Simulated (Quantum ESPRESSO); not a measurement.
# How the atoms sit in MgSe

MgSe, cubic, space group Fm3̄m (No. 225), a = 5.435 Å. This is the relaxed structure, by PBE with D3(BJ) dispersion in Quantum ESPRESSO.

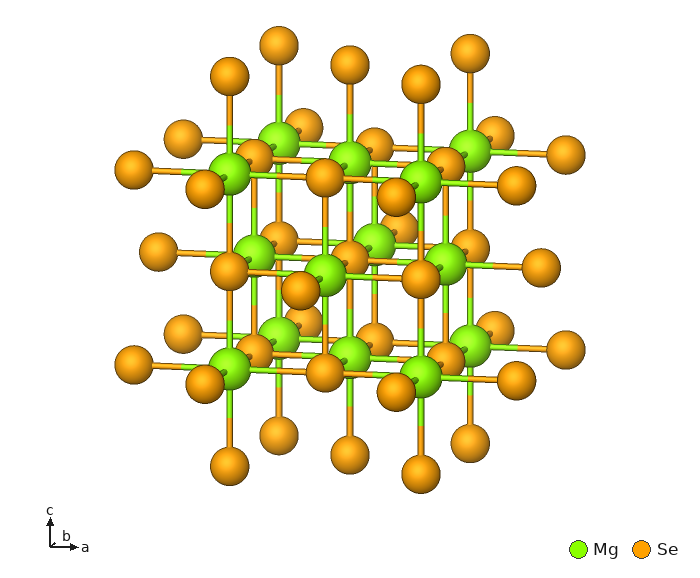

Atoms beyond the cell are drawn where they complete the neighbours of those inside.

Each Mg has six Se neighbours, 2.72 Å away, at the corners of a regular octahedron. The MgSe₆ octahedra share edges and corners with one another. Each Se is bound to six Mg. Taken together, the bonds run through the whole crystal in three dimensions.

With 4 formula units in a cell of 160.5 Å³ the density is 4.27 g/cm³.

Cost of the run (Quantum ESPRESSO's pw.x, cell relaxation, PBE+D3(BJ), MgSe, 2 atoms, k-mesh 6×6×6, cutoff 612.3 eV): 14 s of wall time on 4 MPI ranks of Arm Neoverse V1, shared host.

[This study's Quantum ESPRESSO runs used version 7.5.]
